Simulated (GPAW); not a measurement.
# Bands by layer and vacuum level of monolayer H-WTe2

Aim: the bands that angle-resolved photoemission would see on monolayer H-WTe2, and the vacuum level. Spin–orbit coupling is left out of the bands unless a step names it.

Main program and level: GPAW 26.7.0; DFT, PBEsol, PAW datasets of GPAW, plane waves, scalar-relativistic.

## (1) The structure

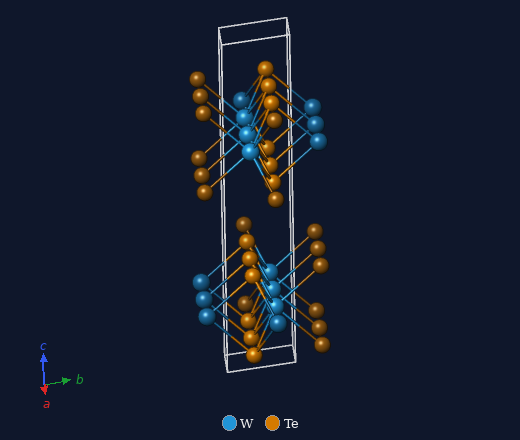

The cell as given, slightly off an axis (tungsten blue, tellurium orange). 3×1×1 cells are drawn. Some periodic images of atoms are drawn too.

Structure file:

```
W Te
1.0
     3.56155    0.00000    0.00000
    -1.78077    3.08439    0.00000
     0.00000    0.00000   14.84723
W Te
2 4
Direct
  0.66667 0.33333 0.75000
  0.33333 0.66667 0.25000
  0.33333 0.66667 0.62918
  0.66667 0.33333 0.37082
  0.66667 0.33333 0.12918
  0.33333 0.66667 0.87082
```

## (2) The crystal that the slab is cut from

The crystal itself, as given and without relaxation, is the reference for what the surface changes.

File run.py:

```python
import json
import numpy as np
from ase import Atoms
from ase.parallel import paropen
from gpaw import GPAW, PW, FermiDirac, Mixer, MixerDif, setup_paths

setup_paths.insert(0, '.')
atoms = Atoms(['W', 'W', 'Te', 'Te', 'Te', 'Te'],
              cell=[[3.561547, 0.0, 0.0], [-1.780773, 3.08439, 0.0], [0.0, 0.0, 14.847226]],
              scaled_positions=[[0.666667, 0.333333, 0.75], [0.333333, 0.666667, 0.25], [0.333333, 0.666667, 0.629185], [0.666667, 0.333333, 0.370815], [0.666667, 0.333333, 0.129185], [0.333333, 0.666667, 0.870815]],
              pbc=(True, True, True))
params = dict(mode=PW(420),
              xc='PBEsol',
              kpts={'size': (6, 6, 2), 'gamma': True},
              occupations=FermiDirac(0.02),
              nbands=-4,
              maxiter=200,
              txt='gs.txt')
atoms.calc = calc = GPAW(**params)
atoms.get_potential_energy()
ef = calc.get_fermi_level()
nk, ns = len(calc.get_ibz_k_points()), calc.get_number_of_spins()
out = dict(free=atoms.get_potential_energy(force_consistent=True), ef=ef, nel=calc.get_number_of_electrons(), cell=atoms.cell[:], frac=atoms.get_scaled_positions(wrap=False),
           eig=[[calc.get_eigenvalues(k, s) for k in range(nk)] for s in range(ns)], forces=atoms.get_forces(apply_constraint=False))
with paropen('out.json', 'w') as f:
    json.dump(out, f, default=lambda a: a.tolist())
```

Started as:

```console
gpaw-setup -f PBEsol W > setup.log
gpaw-setup -f PBEsol Te > setup.log
OMP_NUM_THREADS=1 mpirun -n 4 gpaw python run.py > run.log
```

Numbers of over 12 decimals in the logs are rounded to 6 here.

Output:

```text
__  _  _
 | _ |_)|_||  |
 |__||  | ||/\| - 26.7.0

units:  Angstrom and eV
cores:  4
OpenMP: True

Versions:

Paths:

Git-hashes:

OMP_NUM_THREADS: 1

Environment variables:
  GPAW_CPUPY:          False
  GPAW_DEBUG:          False
  GPAW_MPI_BACKEND:    cgpaw
  GPAW_MPI_OPTIONS:    None
  GPAW_NO_C_EXTENSION: False
  GPAW_NO_GPU_MPI:     False
  GPAW_TRACE:          False
  GPAW_USE_GPUS:       False

Input parameters:
  mode=PW(ecut=420.0),
  kpts=MonkhorstPack(size=(6, 6, 2), gamma=True),
  maxiter=200,
  nbands=-4,
  occupations=Occupations(name='fermi-dirac', width=0.02, fixmagmom=False),
  xc=XC(name='PBEsol')

Diagonalizing LCAO Hamiltonian
Converting LCAO to pw mode

        Te

           W

        Te

           Te

        W

           Te

Atoms  # Å, Bohr magnetons
|   | symbol |         x |        y |         z |    initial magnetic moments |
|---|--------|-----------|----------|-----------|-----------------------------|
| 0 |      W |  1.780775 | 1.028129 | 11.135419 | ( 0.0000,  0.0000,  0.0000) |
| 1 |      W | -0.000001 | 2.056261 |  3.711806 | ( 0.0000,  0.0000,  0.0000) |
| 2 |     Te | -0.000001 | 2.056261 |  9.341652 | ( 0.0000,  0.0000,  0.0000) |
| 3 |     Te |  1.780775 | 1.028129 |  5.505574 | ( 0.0000,  0.0000,  0.0000) |
| 4 |     Te |  1.780775 | 1.028129 |  1.918039 | ( 0.0000,  0.0000,  0.0000) |
| 5 |     Te | -0.000001 | 2.056261 | 12.929187 | ( 0.0000,  0.0000,  0.0000) |

Unit cell  # Å
| periodic |         x |        y |         z |   lengths |     angles |
|----------|-----------|----------|-----------|-----------|------------|
|      yes |  3.561547 | 0.000000 |  0.000000 |  3.561547 |  90.000000 |
|      yes | -1.780773 | 3.084390 |  0.000000 |  3.561547 |  90.000000 |
|      yes |  0.000000 | 0.000000 | 14.847226 | 14.847226 | 119.999994 |

Number of symmetries: 2
Symmetry operations  # r_c * U_cc + t_c -> r_c
|   | kind |            matrix            |
|---|------|------------------------------|
| 0 |  E   |  1, 0, 0,  0, 1, 0,  0, 0, 1 |
| 1 |  i   | -1, 0, 0,  0,-1, 0,  0, 0,-1 |

BZ-sampling:
  Number of BZ points: 72
  Number of IBZ points: 40

  Monkhorst-Pack size: [6, 6, 2]
  Monkhorst-Pack shift: [0.083333, 0.083333, 0.25]

K-points  # in reciprocal-cell coordinates
|     |                                coordinates |     weight |
|-----|--------------------------------------------|------------|
|   0 | (  0.00000000,   0.00000000,   0.00000000) | 0.01388889 |
|   1 | (  0.00000000,   0.00000000,   0.50000000) | 0.01388889 |
|   2 | (  0.00000000,   0.16666667,   0.00000000) | 0.02777778 |
|   3 | (  0.00000000,   0.16666667,   0.50000000) | 0.02777778 |
|   4 | (  0.00000000,   0.33333333,   0.00000000) | 0.02777778 |
|   5 | (  0.00000000,   0.33333333,   0.50000000) | 0.02777778 |
|   6 | (  0.00000000,   0.50000000,   0.00000000) | 0.01388889 |
|   7 | (  0.00000000,   0.50000000,   0.50000000) | 0.01388889 |
|   8 | (  0.16666667,  -0.33333333,   0.00000000) | 0.02777778 |
|   9 | (  0.16666667,  -0.33333333,   0.50000000) | 0.02777778 |
| ... |                                            |            |
|  39 | (  0.50000000,   0.50000000,   0.50000000) | 0.01388889 |

Plane wave coefficients: 3222
Cutoff: 420.0 eV

Spin-components: 1 (collinear spins)
Bands:           30
Projectors:      32
Spin-degeneracy: 2
Datatype:        complex128

  Storage: CPU
  Wave functions: 60_729_600 bytes (15_182_400 per core)
  Projectors: 52_632_320 bytes (13_158_080 per core)

Parallelization:
  kpt:    4
  domain: 1
  band:   1

Density:
  Valence electrons: 52.0
  Components: 1
  Grid points: [18 18 72]
  Charge: 0.0  # |e|

Potential:
  Grid points: [18 18 72]

species:
  W:
    name:    Tungsten
    Z:       74.0
    valence: 14
    core:    60
    charge:  0.0  # [|e|]
    compensation charges:
      type: gauss
      rc: 0.40  # [Å]
      lmax: 2
    cutoffs:
      filter: 2.36  # [Å]
      core: 3.02  # [Å]
    projectors
    | kind |    occ | energy [eV] | rcut [Å] |
    |------|--------|-------------|----------|
    |   5s |  2.000 |     -78.864 |    1.344 |
    |   6s |  2.000 |      -5.730 |    1.344 |
    |   5p |  6.000 |     -43.252 |    1.355 |
    |   6p |  0.000 |      -1.338 |    1.355 |
    |   5d |  4.000 |      -4.526 |    1.228 |
    |    d |        |      22.686 |    1.228 |

    Using partial waves for W as LCAO basis

  Te:
    name:    Tellurium
    Z:       52.0
    valence: 6
    core:    46
    charge:  0.0  # [|e|]
    compensation charges:
      type: gauss
      rc: 0.36  # [Å]
      lmax: 2
    cutoffs:
      filter: 2.09  # [Å]
      core: 3.17  # [Å]
    projectors
    | kind |    occ | energy [eV] | rcut [Å] |
    |------|--------|-------------|----------|
    |   5s |  2.000 |     -15.132 |    1.180 |
    |   5p |  4.000 |      -5.970 |    1.196 |
    |    s |        |      12.080 |    1.180 |
    |    p |        |      21.241 |    1.196 |
    |    d |        |       0.000 |    1.238 |

    Using partial waves for Te as LCAO basis

Reference energy: -1616133.176661  # eV

eigensolver:
  PPCG
  Converge bands: occupied
  niter=2

density mixing:
  MSR1-Mixer
  Pratt-step length: 0.05
  Maximum mixing coefficient: 0.75
  Old densities: 10
  SVD Regularization: 0.005
  Good broyden scale: 1.0
  Trust region scale: 1.0
  Backstep threshold: 4.0
  History deletion threshold: 6.0
  Fourier metric: weight=20.0, sigma=0.015

occupation numbers:
  Fermi-Dirac:
    width: 0.0200  # eV

poisson solver:
  ecut: 3360.0  # eV

xc functional:
  name: PBEsol with 2 nearest neighbor stencil

Initialization done in: 1.555 s

convergence criteria:
- Maximum [total energy] change in last 3 cyles: 0.0005 eV / valence electron
- Maximum integral of absolute [dens]ity change: 0.0001 electrons / valence electron
- Maximum integral of absolute [eigenst]ate change: 4e-08 eV^2 / valence electron
maximum number of iterations: 200

SCF iterations
|iter     |     time |      energy | eigst |  dens |
|---------|----------|-------------|-------|-------|
|iter:   1|       0s |  -40.220755 | -0.05 |       |
|iter:   2|       2s |  -40.078640 | -1.76 | -1.20 |
|iter:   3|       4s |  -39.777651 | -1.77 | -1.24 |
|iter:   4|       6s |  -39.680538 | -2.09 | -1.53 |
|iter:   5|       8s |  -39.682062 | -3.68 | -2.07 |
|iter:   6|      10s |  -39.681480c| -3.54 | -2.43 |
|iter:   7|      12s |  -39.681449c| -4.74 | -3.08 |
|iter:   8|      13s |  -39.681452c| -5.90 | -3.76 |
|iter:   9|      16s |  -39.681451c| -6.83 | -4.21c|
|iter:  10|      18s |  -39.681451c| -7.47c| -4.78c|

Converged in 10 steps
SCF loop duration: 19.867 s (1.987 s/step)
Energy contributions relative to reference atoms: (reference = -1616133.176661)

Energy contributions:
  Kinetic:          31.466524
  Coulomb:         -32.643222
  Zero:              0.181058
  External:          0.000000
  Xc:              -38.685812
  Entropy:          -0.000000
  Spinorbit:         0.000000
  ----------------------------
  Free energy:     -39.681451
  Extrapolated:    -39.681451

dipole moment: (-0.000098, -0.000170, -0.000818)  # |e|*Ang

Fermi level: 7.615
Eigenvalues  # (at kpt = [0.000, 0.000, 0.000])
| band index |      eig [eV] | occ [0-2] |
|------------|---------------|-----------|
|          0 |       -66.536 |     2.000 |
|        ... |               |           |
|         18 |         5.267 |     2.000 |
|         19 |         6.194 |     2.000 |
|         20 |         6.194 |     2.000 |
|         21 |         6.211 |     2.000 |
|         22 |         6.211 |     2.000 |
|         23 |         6.297 |     2.000 |
|         24 |         6.372 |     2.000 |
|         25 |         7.145 |     2.000 |
|         26 |        10.183 |     0.000 |
|         27 |        10.183 |     0.000 |
|         28 |        10.232 |     0.000 |
|         29 |        10.232 |     0.000 |

Gap: 0.942 eV
Transition (v -> c):
  (s=0, k=28, n=25, [0.33, 0.33, 0.00]) -> (s=0, k=29, n=26, [0.33, 0.33, 0.50])
Direct/indirect transitions are different
Direct gap: 0.942 eV
Transition at: (s=0, k=28, n=25, [0.33, 0.33, 0.00])

Forces  # eV/Ang
|        x |        y |        z |
|----------|----------|----------|
| -0.00005 |  0.00003 | -0.00000 |  # W    0
|  0.00005 | -0.00003 |  0.00000 |  # W    1
|  0.00003 | -0.00001 |  0.12176 |  # Te   2
| -0.00003 |  0.00001 | -0.12176 |  # Te   3
| -0.00003 |  0.00001 |  0.12176 |  # Te   4
|  0.00003 | -0.00001 | -0.12176 |  # Te   5

Force computation time: 0.202  # s
```

The job ended after 24 s (4 MPI ranks of Arm Neoverse V1, shared host).

A gap read on the k-mesh alone can miss the band edges.

This step gave:

```
free energy       : -39.68 eV
Fermi energy      : 7.615 eV
gap on the k-mesh : 0.9422 eV
```

At this level the gap is 0.94 eV on the k-mesh of the self-consistent run, which can miss the band edges.

[end of part 1 of 5]

[Logs are printed without paths, hosts, clocks, repeated set-up lines and the standing remarks that a program may print on its own settings, such as how far it seeks lower states.]

[Hosts, paths, dates, database ids (printed as entryN), source tags and the programs' standing remarks are cut or masked in the printed files.]

[Maps of the electrostatic potential energy from the unnamed code leave out the sawtooth potential of an applied field or a dipole correction, so their vacuum need not be flat; work functions include it.]
